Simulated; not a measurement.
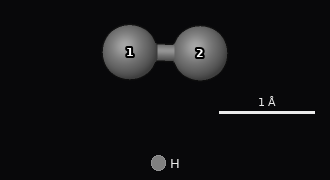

The structure (ball-and-stick view, seen on its broad side; atoms are numbered from 1 in the order of the input). Bond lengths as drawn: H–H 0.75 Å.

Single-point calculation, with input and output: H$_{2}$

The run: single-point calculation of H$_{2}$. Method and program: RKS wB97M-V/def2-TZVPP.

The geometry comes from this level: PBE0-D4/def2-TZVP.

**Input**
```yaml
crystal:
  periodic: [false, false, false]
  atoms:
    - {symbol: H, position_ang: [-0.409258, -1.703046, 3.426443]}
    - {symbol: H, position_ang: [-0.873521, -1.550566, 2.862557]}
basis:
  gaussian: {orbitals: def2-TZVPP}
hamiltonian: {xc: {name: wB97M-V}}
```

Hardware: 5 CPU threads, shared host.

Run as:
```bash
dft run in.yaml --threads 5 --pin off --events-out ev --progress --plain --max-ram 66560MiB --backend cpu
```

**The program's output**
```
Functional definition: wB97M-V
  name "wB97M-V"
  cite "Mardirossian & Head-Gordon, J. Chem. Phys. 144, 214110 (2016) doi:10.1063/1.4952647"
  cite "Becke, J. Chem. Phys. 107, 8554 (1997) doi:10.1063/1.475007"
  cite "Vydrov & Van Voorhis, J. Chem. Phys. 133, 244103 (2010) doi:10.1063/1.3521275"
  # Of w^i u^j: cxij and so on, Table III.
  parameter omega = 0.3/bohr
  parameter cx = 0.15
  parameter cx01 = 1.007
  parameter cx10 = 0.259
  parameter css00 = 0.443
  parameter css04 = -1.437
  parameter css10 = -4.535
  parameter css20 = -3.390
  parameter css43 = 4.278
  parameter cos00 = 1.000
  parameter cos10 = 1.358
  parameter cos20 = 2.924
  parameter cos21 = -8.812
  parameter cos60 = -1.390
  parameter cos61 = 9.142
  parameter b = 6.0
  parameter c = 0.01
  gx(w, u) = 1 - cx + cx01*u + cx10*w
  gss(w, u) = css00 + css04*u^4 + css10*w + css20*w^2 + css43*w^4*u^3
  gos(w, u) = cos00 + cos10*w + (cos20 + cos21*u)*w^2 + (cos60 + cos61*u)*w^6
  exchange = spin_sum(e_x_unif_sr(omega)*gx(b97_w, b97_u_x)) + cx*exact_x_sr(omega) + exact_x_lr(omega)
  correlation = spin_sum(e_c_pw_mod_same_spin*gss(b97_w, b97_u_same))
      + integral(e_c_pw_mod_opposite_spin*gos(b97_w_opposite, b97_u_opposite)) + vv10(b, c)
118 factors; their error is unknown
42 factors; integrals over basis functions are off by at most 3.0e-5 eV
mean field evaluation 1: about -31.5662 eV, gradient 3.7e0 eV
mean field evaluation 2: about -31.5930 eV, gradient 2.6e-1 eV
mean field evaluation 4: about -31.6015 eV, gradient 3.2e-1 eV
mean field evaluation 8: about -31.6011 eV, gradient 1.3e-4 eV
mean field -31.60111656 eV, -1.1613196137 hartree, gradient 7.3e-6 eV, S^2 0.000000; 0 other end points of the search recorded, 0 dependent functions left out
reference -31.60114082 eV, -1.1613205051 hartree; 1, 1 occupied and 27, 27 virtual orbitals, 118 factors
Total energy: -31.60114082 eV, -1.1613205051 hartree
```

**Key numbers**

- outcome: converged
- total energy: −31.6011 eV
- SCF solution under orbital rotations: stable
- peak memory: 0.77 GiB

Run time: the wB97M-V/def2-TZVPP run behind this (2 atoms in its input) took 0.3 s on 5 threads of AMD EPYC 7R13. The machine was shared, so the time is rough. The program was a development build.
